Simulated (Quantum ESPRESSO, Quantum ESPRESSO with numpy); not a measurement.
## ZnSe (Stilleite): pressure against V/V0, fitted and tested on a withheld row

System: ZnSe (Stilleite), 1 Zn and 1 Se in the cell, space group F-43m. Cell as run: a = 4.051, b = 4.051, c = 4.051 Å, angles 60.0, 60.0, 60.0°, 2 atoms. From the study “ZnSe (Stilleite): band edges against volume”.

Method: DFT PBE, scalar-relativistic, plane waves, PseudoDojo norm-conserving pseudopotentials, table sr-pbe-0.4.1-standard (Quantum ESPRESSO 7.5). Settings shared by all rows: cutoff 86 Ry, 6×6×6 k-mesh. A parabola through the 5 volumes nearest rest with the conduction minimum at Γ gives dE_g/dlnV = -3.90 eV at V/V0 = 1, and the pressures give a bulk modulus of 58 GPa there, so the gap moves by 67 meV/GPa. Semilocal functionals usually give gaps that are too small, and light masses that are too light along with them. Spin–orbit coupling is left out, which can shift and split bands of the heavier elements.

Symmetry fixes shape and sites; hole masses are thermal values and scatter by a few per cent.

Computed values, one withheld:

```csv
V/V0,pressure (GPa)
0.88,9.98
0.91,6.83
0.94,4.16
0.96,2.62
0.98,1.24
1,?
1.02,-1.08
1.04,-2.05
1.06,-2.91
```

**Question.** Fit the rows given and predict the pressure at V/V0 = 1.

**Law.** The bulk modulus is B = −dP/d ln V, and it changes with volume, so the pressure is fitted as a parabola in u = ln(V/0.98). In symbols, P = c0 + c1 u + c2 u², with pressure in GPa.

**Fit.** Least squares on 8 rows gives c0 = 1.2257, c1 = -64.4941 and c2 = 154.584.

```csv
V/V0,u,computed,fit,computed − fit
0.88,-0.10763,9.98,9.958,0.022
0.91,-0.074108,6.83,6.854,-0.024
0.94,-0.041673,4.16,4.182,-0.022
0.96,-0.020619,2.62,2.621,-0.001
0.98,0,1.24,1.226,0.014
1.02,0.040005,-1.08,-1.107,0.027
1.04,0.059423,-2.05,-2.061,0.011
1.06,0.078472,-2.91,-2.883,-0.027
```

At V = 0.98, where u = 0, the slope gives B = −dP/d ln V = 64.5 GPa. The fit crosses zero pressure at u = 0.02, V = 0.9998.

**Prediction.** At V/V0 = 1, u = 0.020203, so the law predicts -0.014 GPa. The computed value is 0.01 GPa, 0.024 above the prediction. The row lies between fitted rows, so this is an interpolation. The miss is about equal to the rms residual of the fit, 0.020.

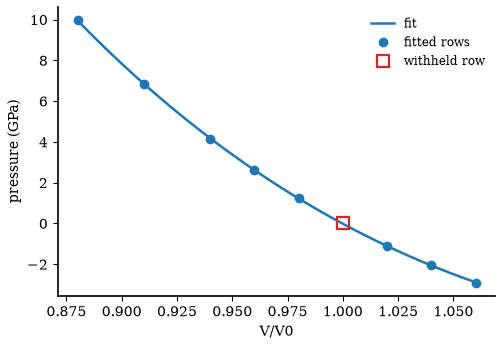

The rows, the fitted law and the withheld row.

Wall times in the study that this comes from, which may hold more runs than are used here (Quantum ESPRESSO's pw.x, PBE, ZnSe, 2 atoms, cutoff 86 Ry), all on 4 MPI ranks of Arm Neoverse V1, shared host:

| run | k-mesh | dense mesh | runs | wall time |
| --- | --- | --- | --- | --- |
| SCF | 6×6×6 | – | 11 | 6.4 to 8.4 s each |
| cell relaxation | 6×6×6 | – | 1 | 37 s |
| states at fixed density | 14×14×14 | 14×14×14 | 7 | 23 to 25 s each |
| bands at fixed density | – | – | 18 | 12 to 28 s each |
| states at fixed density | 16×16×16 | 16×16×16 | 2 | 31 s each |

Each time is that of one step. Some steps read the files of earlier runs, which need not all be listed here.

[Launcher and loader lines and one remark on files are left out of these logs.]

[Logs are printed without paths, hosts, clocks, repeated set-up lines and the standing remarks that a program may print on its own settings, such as how far it seeks lower states.]

[Hosts, paths, dates, database ids (printed as entryN), source tags and the programs' standing remarks are cut or masked in the printed files.]
